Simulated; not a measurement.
# Image charges in a defect calculation: V_Br(2) in Li₆MgBr₈

A Br vacancy (V_Br(2)) in Li₆MgBr₈ (Fm3̄m), in a supercell of 60 atoms, by PBEsol. The number in brackets tells inequivalent sites apart, in the order of the run's input. The same total energies are turned into formation energies twice: with the image charges screened by the host's static dielectric constant, and with the electronic dielectric constant.

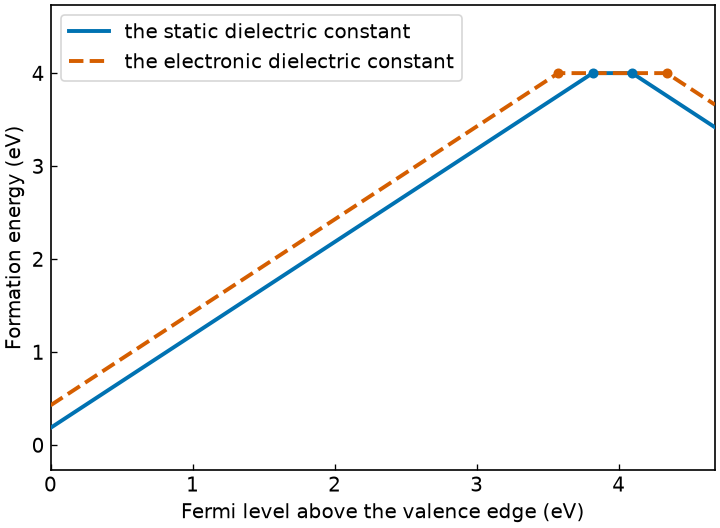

| charge state | static dielectric constant (eV) | the electronic dielectric constant (eV) | difference (eV) |
| --- | --- | --- | --- |
| +1 | 0.18 | 0.43 | 0.24 |
| 0 | 4.00 | 4.00 | 0.00 |
| −1 | 8.10 | 8.34 | 0.24 |

The ions were relaxed, so their share of the screening is missing; the state −1 shifts up by 0.24 eV, while the neutral one stays. ε(+1/0) moves from 3.82 to 3.57 eV above the valence edge. Energies are for the Fermi level at the valence edge, with pure elements as references.

Wall times in the study that this comes from, which may hold more runs than are used here, all on 4 threads of Arm Neoverse V2, shared host:

| run | level | formula | atoms | charge | k-mesh | cutoff | runs | wall time |
| --- | --- | --- | --- | --- | --- | --- | --- | --- |
| relaxation of atoms | PBEsol | Li24Mg4Br31 | 59 | -1 | 1×1×1 | 420 eV | 1 | 53 s |
| relaxation of atoms | PBEsol, spin-polarised | Li24Mg4Br31 | 59 | 0 | 1×1×1 | 420 eV | 1 | 82 s |
| relaxation of atoms | PBEsol | Li24Mg4Br31 | 59 | +1 | 1×1×1 | 420 eV | 1 | 40 s |
| relaxation of atoms | PBEsol | Li6MgBr8 | 60 | 0 | 1×1×1 | 420 eV | 1 | 12 s |
| SCF and bands | PBEsol | Li6MgBr8 | 15 | 0 | 5×5×5 | 420 eV | 2 | 14 to 15 s each |
| SCF, from a saved state | PBEsol | Li24Mg4Br31 | 59 | -1 | 2×2×2 | 420 eV | 1 | 75 s |
| SCF, from a saved state | PBEsol, spin-polarised | Li24Mg4Br31 | 59 | 0 | 2×2×2 | 420 eV | 2 | 2.3 to 2.5 min each |
| SCF and fields at the nuclei, from a saved state | PBEsol, spin-polarised | Li24Mg4Br31 | 59 | 0 | 2×2×2 | 420 eV | 1 | 2.9 min |
| SCF, from a saved state | PBEsol | Li24Mg4Br31 | 59 | +1 | 2×2×2 | 420 eV | 1 | 76 s |
| SCF | PBEsol | Li6MgBr8 | 60 | 0 | 2×2×2 | 420 eV | 1 | 11 s |
| place-levels (post-processing) | PBEsol | Li24Mg4Br31 | 59 | 0 | – | – | 1 | 0.29 s |
| place-levels (post-processing) (altered settings) | PBEsol | Li24Mg4Br31 | 59 | 0 | – | – | 1 | 0.29 s |

Each time is that of one step. Some steps read the files of earlier runs, which need not all be listed here.
